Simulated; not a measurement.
## Single-point calculation, with input and output: CoSi₆ (part 1 of 3)

The run: single-point calculation of CoSi₆ (slab, 7 atoms in the cell). Method and program: DFT, PBEsol, plane waves, PAW, Ueff = 4 eV on Co d, spin-polarised.

The structure derives from an entry of the Crystallography Open Database. Figures and captions count atoms from 1; the log counts them from 0 in places.

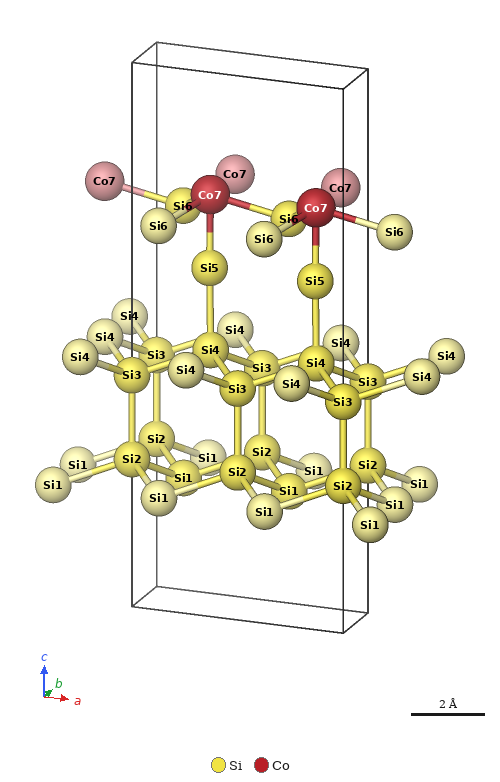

The input geometry (ball-and-stick view of the 2 × 1 repeat of the cell, with the vacuum cut short, seen slightly off an axis; neighbours outside the cell are drawn fainter; atoms are numbered from 1 in the order of the input). Near neighbours in the crystal (not all of them lie inside the picture): Si has 3 Si at 2.35 Å; Si has 4 Si at 2.30 to 2.35 Å; Si has 1 Co at 2.06 Å and 1 Si at 2.30 Å; Si has 3 Co at 2.30 to 2.31 Å; Co has 4 Si at 2.06 to 2.31 Å.

**Input**
```yaml
crystal:
  lattice:
    - [3.8417168264, 0.0, 0.0]
    - [-1.9208584132, 3.3270243658, 0.0]
    - [0.0, 0.0, 26.0576844708]
  atoms:
    - { symbol: Si, position: [0.3333333333, 0.6666666666, 0.3261993601] }
    - { symbol: Si, position: [0.0, 0.0, 0.3562936366] }
    - { symbol: Si, position: [0.0, 0.0, 0.4465764664] }
    - { symbol: Si, position: [0.6666531889, 0.3333265944, 0.4760560894] }
    - { symbol: Si, position: [0.6579892474, 0.3289946237, 0.5645064475] }
    - { symbol: Si, position: [0.3297985077, 0.6648992539, 0.6194468866] }
    - { symbol: Co, position: [-0.3357648832, 0.3321175584, 0.6434053766], spin: 3.0 }
basis:
  ecutwfc: 420
kpoints:
  mp_grid: { grid: [9, 9, 1] }
hamiltonian:
  xc: pbesol
  hubbard: { sites: [{ species: Co, l: d, u_eff: 4.0 }], double_counting: amf }
scf:
  occupations: { method: gaussian, width: 0.05 }
  mixing: { preconditioner: kerker_dos }
output:
  forces: true
  eigenvalues: true
magnetization:
  spin_polarized: true
efield:
  axis: 3
  dipole_correction: true
  ramp_width: 0.04
```

Command:
```bash
dft run input.yaml --threads 1 --pin off --max-ram 2560MiB --backend cpu --events-out ev --progress --plain --runs-dir out
```

**Log**
```
Si: projections on atomic orbitals take those of the free atom [Ne] 3s2 3p2, of charge +0.00 (hamiltonian.pseudopotentials.projection_atoms); the dataset's partial waves leave at most 6.1e-8 of an orbital's norm unspanned inside its sphere
Co: projections on atomic orbitals take those of the free atom [Ne] 3s2 3p6 3d7 4s2, of charge +0.00 (hamiltonian.pseudopotentials.projection_atoms); the dataset's partial waves leave at most 1.4e-6 of an orbital's norm unspanned inside its sphere
Engine: dft, x86_64-unknown-linux-gnu
Pseudopotentials: kind: paw
Pseudopotential: Si, paw, valence charge 4, recommended cutoff 420 eV (normal), Si.paw
Pseudopotential: Co, paw, valence charge 17, recommended cutoff 420 eV (normal), Co.paw
Functional definition: PBEsol
  exchange = pbesol_x
  correlation = pbesol_c
Crystal: 7 atoms, lattice volume = 333.056 Å³
Basis set: ecut = 420 eV, 6519 PW (Γ), exchange–correlation on 54×54×360 points (8 copies of the dense FFT grid, shifted against one another)
Bands: 29, of which v1, the nominal top of the filled ones, is band 21 counted from 1 (20 counted from 0)
Symmetry: 2 space group operations
k-points: 25 of 81 (time reversal used)
Non-local potential: Si, projectors of the file, l = 0: 2, l = 1: 2, l = 2: 2
Non-local potential: Co, projectors of the file, l = 0: 3, l = 1: 2, l = 2: 3, l = 3: 1
PAW form: soft (Blöchl's): semilocal exchange-correlation on the pseudo side does not see the compensation charge
PAW frozen core: Si, regenerated for the run's functional, and the local potential with it (the file was generated under x = pbe(κ = 0.804, μ = 0.2195149727645171), c = pbe(β = 0.06672455060314922))
PAW frozen core: Co, regenerated for the run's functional, and the local potential with it (the file was generated under x = pbe(κ = 0.804, μ = 0.2195149727645171), c = pbe(β = 0.06672455060314922))
PAW one-centre angular grid: Si, 110 points (default); XC on 64 Gauss nodes
PAW one-centre angular grid: Co, 590 points (default); XC on 64 Gauss nodes
Initial density: superposition of atomic densities (neutral atoms: chi_scale 0, normalization atom)
Starting moments: Σ|m| = 3 μB on 1 of 7 sites
Initial wavefunctions: pseudopotential atomic-orbital guess
Functional: x = pbesol(κ = 0.804, μ = 0.12345679012345678), c = pbesol(β = 0.046)
spin=Collinear: DOS-adaptive Kerker preconditioning applied to the charge; magnetization (m = ρ↑ − ρ↓) channel mixes plain (no charge-response kernel on spin).
```

Run time: the run behind this (7 atoms in its input) took 4.1 min (wall time) on one thread of Intel Xeon Platinum 8375C (Ice Lake), with a peak memory of 1.9 GiB. The host was shared, and the program was a development build.
